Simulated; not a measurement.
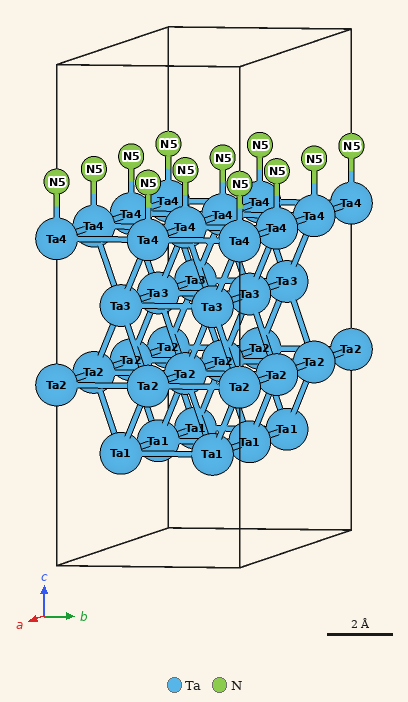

Figure 1. The structure as given in the input (ball-and-stick view of the 3 × 2 repeat of the cell, with the vacuum cut short, seen slightly off an axis; atoms are numbered from 1 in the order of the input). An atom can appear more than once, as a periodic image. Near neighbours in the periodic cell (some may lie outside the picture): Ta has 6 Ta at 2.84 Å; Ta has 8 Ta at 2.80 to 2.84 Å; Ta has 1 N at 1.79 Å and 6 Ta at 2.80 to 2.84 Å; N has 1 Ta at 1.79 Å.

# Run report: Ta4N, single-point calculation

Ta4N (slab, 5 atoms in the cell), computed with DFT, PBEsol, plane waves, PAW, no spin polarisation.

The structure derives from an entry of the Crystallography Open Database. Some settings of this run were made unusual or wrong on purpose. Figures and captions count atoms from 1; the log counts them from 0 in places.

Input:
```yaml
crystal:
  lattice:
    - [2.8410132459, 0.0, 0.0]
    - [-0.9470044153, 2.6785329755, 0.0]
    - [0.0, 0.0, 25.9590328048]
  atoms:
    - { symbol: Ta, position: [0.5, 0.5, 0.3274390099] }
    - { symbol: Ta, position: [0.0, 0.0, 0.416798179] }
    - { symbol: Ta, position: [0.5, 0.5, 0.5056881144] }
    - { symbol: Ta, position: [0.0, 0.0, 0.5932569455] }
    - { symbol: "N", position: [0.0, 0.0, 0.6621751258] }
basis:
  ecutwfc: 420
kpoints:
  mp_grid: { grid: [11, 11, 1] }
hamiltonian:
  xc: pbesol
scf:
  occupations: { method: methfessel_paxton, width: 2.0 }
  max_iter: 75
output:
  forces: true
  eigenvalues: true
efield:
  axis: 3
  dipole_correction: true
  ramp_width: 0.04
```

Hardware: 2 threads of Intel Xeon (Sapphire Rapids), 16 GiB of memory available, shared host.

Run as:
```bash
dft run input.yaml --threads 2 --pin off --max-ram 5120MiB --backend cpu --events-out ev --progress --plain --runs-dir out
```

Output:
```
band count auto-derived: 54 (N_el = 57.0; filled up to band 29; 35 by the electrons, moments and atoms)
Engine: dft, x86_64-unknown-linux-gnu
Pseudopotentials: kind: paw
Pseudopotential: Ta, paw, valence charge 13, recommended cutoff 420 eV (normal), Ta.paw
Pseudopotential: N, paw, valence charge 5, recommended cutoff 420 eV (normal), N.paw
Functional definition: PBEsol
  exchange = pbesol_x
  correlation = pbesol_c
Crystal: 5 atoms, lattice volume = 197.542 Å³
Basis set: ecut = 420 eV, 3881 PW (Γ), exchange–correlation on 40×40×360 points (8 copies of the dense FFT grid, shifted against one another)
Bands: 54, of which v1, the nominal top of the filled ones, is band 29 counted from 1 (28 counted from 0)
Symmetry: 4 space group operations
Space group: Cmm2 (ITA 35), of the structure as read, at distance tolerance 5.8e-5 Å
k-points: 36 of 121
Non-local potential: Ta, projectors of the file, l = 0: 3, l = 1: 2, l = 2: 2, l = 3: 1
Non-local potential: N, projectors of the file, l = 0: 2, l = 1: 2, l = 2: 1
PAW form: soft (Blöchl's): semilocal exchange-correlation on the pseudo side does not see the compensation charge
PAW frozen core: Ta, regenerated for the run's functional, and the local potential with it (the file was generated under x = pbe(κ = 0.804, μ = 0.2195149727645171), c = pbe(β = 0.06672455060314922))
PAW frozen core: N, regenerated for the run's functional, and the local potential with it (the file was generated under x = pbe(κ = 0.804, μ = 0.2195149727645171), c = pbe(β = 0.06672455060314922))
PAW one-centre angular grid: Ta, 590 points (default); XC on 64 Gauss nodes
PAW one-centre angular grid: N, 110 points (default); XC on 64 Gauss nodes
Initial density: superposition of atomic densities (neutral atoms: chi_scale 0, normalization atom), corrected by the library's trained network
Initial wavefunctions: pseudopotential atomic-orbital guess
Functional: x = pbesol(κ = 0.804, μ = 0.12345679012345678), c = pbesol(β = 0.046)
SCF iter   1: F=—  HF=-39600.434082 eV  |F-HF|=—  |Δ(HF+E_count)|=         —  Δρ=1.84e-2  dr2=4.85e0  ethr=1.77e-3  p=-0.130 e·Å  D=-1.19e-1 V/Å  ΔV_dip=3.08 eV  dr2_dipole=9.39e-2  V_vac-E_F(+/−)=8.19/5.10 eV  ⟨swp⟩=11.0  Hψ=10636  notcnv=0
efield: sawtooth ramp at fractional position 0.9748 (placed from the atoms, in the widest stretch of the axis that holds none; the zero of the levels goes with the place), width 0.0400; the density the first Hamiltonian is built on has a dipole p = -0.130 e·Å; the dipole correction subtracts the counter field D = -1.19e-1 V/Å, which shifts the + side's vacuum level by +3.08 eV against the − side's; the planar-averaged density in the ramp window peaks in size at 1.1e-5 e/Å³
preconditioner: auto → LDOS  [metal: Δε(μ)=0.008 eV  Ē_g=9.859 eV  σ=2.000 eV  W_gap=0.00  n_scr=18 (ndim 8)  ℏωp=13.2 eV  f_vac=0.533  D(μ)=4.81/eV (n_scr^D=16)  β→1.0]
SCF iter   2: F=—  HF=-39600.275425 eV  |F-HF|=—  |Δ(HF+E_count)|=   1.59e-1  S|Δr|=    0.00e0  Δρ=5.75e-3  dr2=1.51e-1  ethr=1.77e-3  p=-0.140 e·Å  D=-1.29e-1 V/Å  ΔV_dip=3.34 eV  dr2_dipole=4.30e-2  V_vac-E_F(+/−)=8.02/4.69 eV  ⟨swp⟩=1.2  Hψ=2278  notcnv=0
SCF iter   3: F=—  HF=-39600.271200 eV  |F-HF|=—  |Δ(HF+E_count)|=   4.22e-3  S|Δr|=    0.00e0  Δρ=1.33e-3  dr2=1.51e-2  ethr=2.65e-4  p=-0.142 e·Å  D=-1.30e-1 V/Å  ΔV_dip=3.37 eV  dr2_dipole=8.08e-4  V_vac-E_F(+/−)=8.06/4.69 eV  ⟨swp⟩=1.9  Hψ=2265  notcnv=0
SCF iter   4: F=—  HF=-39600.270705 eV  |F-HF|=—  |Δ(HF+E_count)|=   4.95e-4  S|Δr|=    0.00e0  Δρ=3.79e-4  dr2=4.57e-4  ethr=2.65e-5  p=-0.142 e·Å  D=-1.30e-1 V/Å  ΔV_dip=3.37 eV  dr2_dipole=5.04e-6  V_vac-E_F(+/−)=8.03/4.65 eV  ⟨swp⟩=2.0  Hψ=2542  notcnv=0
SCF iter   5: F=—  HF=-39600.270637 eV  |F-HF|=—  |Δ(HF+E_count)|=   6.79e-5  S|Δr|=    0.00e0  Δρ=8.70e-5  dr2=4.07e-5  ethr=8.02e-7  p=-0.142 e·Å  D=-1.30e-1 V/Å  ΔV_dip=3.37 eV  dr2_dipole=6.09e-6  V_vac-E_F(+/−)=8.02/4.65 eV  ⟨swp⟩=3.1  Hψ=3150  notcnv=0
SCF iter   6: F=—  HF=-39600.270721 eV  |F-HF|=—  |Δ(HF+E_count)|=   8.35e-5  S|Δr|=    0.00e0  Δρ=2.76e-5  dr2=4.19e-6  ethr=7.14e-8  p=-0.142 e·Å  D=-1.30e-1 V/Å  ΔV_dip=3.37 eV  dr2_dipole=2.61e-7  V_vac-E_F(+/−)=8.02/4.64 eV  ⟨swp⟩=2.0  Hψ=2567  notcnv=0
SCF iter   7: F=—  HF=-39600.270722 eV  |F-HF|=—  |Δ(HF+E_count)|=   1.18e-6  S|Δr|=    0.00e0  Δρ=7.70e-6  dr2=5.57e-7  ethr=7.35e-9  p=-0.142 e·Å  D=-1.30e-1 V/Å  ΔV_dip=3.38 eV  dr2_dipole=4.20e-9  V_vac-E_F(+/−)=8.02/4.64 eV  ⟨swp⟩=2.5  Hψ=2963  notcnv=0
SCF iter   8: F=-39600.270722 eV  HF=-39600.270722 eV  |F-HF|=2.61e-8  |Δ(HF+E_count)|=   9.19e-8  S|Δr|=    0.00e0  Δρ=3.11e-6  dr2=4.20e-8  ethr=1.75e-10  p=-0.142 e·Å  D=-1.30e-1 V/Å  ΔV_dip=3.38 eV  dr2_dipole=1.40e-10  V_vac-E_F(+/−)=8.02/4.64 eV  ⟨swp⟩=21.6  Hψ=11809  notcnv=0
SCF 1 converged in 8 iterations: F = -39600.270722 eV  dr2 = 4.20e-8
  greatest PAW one-centre occupation: 1.000 electrons in one spin orbital (limit 2), on the Ta atom at site 3 (counted from 0), in its partial waves of l = 0
```

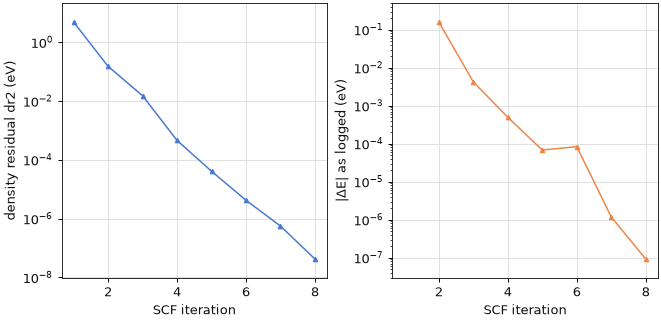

Figure 2. Convergence of the self-consistent field: density residual dr2 and size of the energy change against the SCF iteration. The residual falls at every step.

```
SCF converged after 8 iterations
Stability not checked: this state was not tested for a lower state beside it, because cold or Methfessel-Paxton smearing, or corrected tetrahedra, fill the levels in a way that the test cannot read (fill_not_monotonic; see scf.lower_state_search)
Free energy (F): -39600.270722 eV
Harris-Foulkes:  -39600.270722 eV  (|F-HF|=2.61e-8)
Internal energy: -39599.840298 eV  (E = F + TS)
E sigma→0 (E₀):  -39600.163116 eV
Entropy (-TS):   -0.430424 eV (-86.085 meV/atom)
Fermi energy:    3.273597 eV
Dipole field:    D = -0.130132 V/Å  (p = -0.142063 e·Å, saw-weighted, corrected)
Work function:   Φ+ = 8.0173 eV   Φ− = 4.6392 eV
Levels:          The Fermi level and band energies are counted from a zero that moves with the ramp; work functions are not
--- Per-component energies (eV) ---
  E_band       = -1236.945514
  E_kinetic    = 1587.440672
  E_local      = -65243.970758  (includes V_loc(G=0)·N_el)
  E_nonlocal   = 120.743409
  E_hartree    = 31833.536308
  E_xc         = -923.038762
  E_vxc        = -885.272794  (∫ρ·V_xc dr)
  E_paw        = -33212.628772  (= ΣΔE_a)
  E_vpaw       = -479.836531  (= ΣTr[D̂ρ^β])
  E_aug_tail   = 0.000654  (compensation charges beyond the density's cutoff)
  E_efield     = 0.009243  (sawtooth field / dipole correction)
  E_vefield    = -3.129086  (∫n·V_field dr)
  E_ewald      = 26237.185023
  E_core_change = 0.882685  (= ΣΔE_core)
  E_smearing   = -0.430424  (= −TS)
  E_closure    = -0.000000  (closes the sum)
  Σ components = -39600.270722   (vs F -39600.270722, Δ=0.00e0)
--- Forces (eV/Å), atoms counted from 1 ---
  atom   1  Ta     0.00000000     0.00000000     0.43575430
  atom   2  Ta     0.00000000     0.00000000    -0.53937336
  atom   3  Ta     0.00000000     0.00000000    -0.31098158
  atom   4  Ta     0.00000000     0.00000000     0.25244470
  atom   5  N      0.00000000    -0.00000000     0.16202784
  max |Σ_I F_I| component: 1.28e-4 eV/Å
--- Band table (eV; the first three rows and the last of 36) ---
  k-point 0: bands = ["-64.3537", "-63.9931", "-63.9249", "-63.5005", "-31.2226", "-30.9267", "-30.4785", "-30.4210", "-30.2607", "-30.2377", "-30.0416", "-30.0399", "-29.9416", "-29.9282", "-29.7454", "-29.5788", "-9.5378", "-4.4443", "-3.0840", "-1.7864", "-1.4747", "1.2843", "1.5230", "2.0682", "2.7020", "2.8540", "2.9959", "3.4924", "3.5084", "3.6876", "3.6942", "4.3804", "4.8872", "6.0518", "6.3482", "6.5713", "6.7587", "7.0556", "7.0875", "7.2255", "7.6824", "7.9605", "8.4343", "9.3356", "9.4805", "10.6380", "11.0314", "11.6063", "12.6300", "13.5788", "14.6032", "15.4943", "15.9428", "16.8737"]
  k-point 1: bands = ["-64.3486", "-63.9868", "-63.9211", "-63.4956", "-31.2018", "-30.9208", "-30.5338", "-30.4445", "-30.2773", "-30.2565", "-30.1142", "-30.0198", "-29.9767", "-29.9638", "-29.7826", "-29.6149", "-9.4719", "-4.1774", "-2.8336", "-1.5148", "-1.2009", "1.2880", "1.5711", "2.0959", "2.5883", "2.6925", "2.8702", "3.2485", "3.4258", "3.5873", "3.7442", "4.2604", "4.9500", "6.1434", "6.1668", "6.4121", "6.7332", "6.8626", "7.0785", "7.4299", "7.8352", "8.1146", "8.6880", "9.3286", "9.6954", "10.8510", "11.2069", "11.7991", "12.8257", "13.8286", "14.7752", "15.7047", "16.1546", "16.8421"]
  k-point 2: bands = ["-64.3348", "-63.9693", "-63.9113", "-63.4825", "-31.1484", "-30.9143", "-30.6867", "-30.5533", "-30.3558", "-30.2956", "-30.2115", "-30.1023", "-30.0418", "-29.9760", "-29.9091", "-29.6572", "-9.2906", "-3.4453", "-2.1938", "-0.8504", "-0.5031", "1.2301", "1.5904", "1.8622", "2.1635", "2.4074", "2.8081", "2.8409", "2.9361", "3.5373", "3.6957", "4.4137", "5.3345", "6.1001", "6.2083", "6.3943", "6.6573", "6.9095", "7.1748", "7.5303", "7.9915", "8.4998", "9.2085", "9.3604", "10.2553", "11.5498", "11.7146", "12.3612", "13.3278", "14.4075", "15.0558", "15.4207", "16.8968", "17.1004"]
  k-point 35: bands = ["-64.2463", "-63.8759", "-63.8245", "-63.3914", "-31.2981", "-31.0793", "-30.9326", "-30.9135", "-30.8935", "-30.7067", "-30.6539", "-30.6017", "-30.4583", "-30.2676", "-30.1685", "-29.9984", "-8.1968", "-1.0605", "-0.8528", "-0.6565", "-0.1670", "-0.0529", "0.1164", "1.1923", "1.2831", "2.2802", "2.3669", "2.9301", "3.9737", "4.8565", "5.4184", "6.0074", "6.4483", "7.3549", "8.1176", "9.0713", "9.4408", "9.7078", "9.9272", "10.2655", "10.3372", "10.4625", "10.6564", "10.8719", "12.7843", "13.4486", "13.6097", "13.9834", "14.3545", "14.7163", "15.0023", "15.2526", "15.8610", "15.9454"]
```

What the run reported:

- outcome: converged
- electrons treated: 57
- free energy: −39600.2707 eV
- Fermi energy: 3.274 eV
- gap on the k-point mesh: none (metallic)
- largest force (length of the vector): 0.539 eV/Å
- wall time: 13 s (CPU time 26 s)
- peak memory: 0.63 GiB

What went wrong:

This input holds a deliberate fault: a smearing of electronvolts (`scf.occupations`). So wide a smearing fills empty bands and washes out gaps and moments. The run converged all the same; its numbers are those of the faulty input and shouldn't be used.
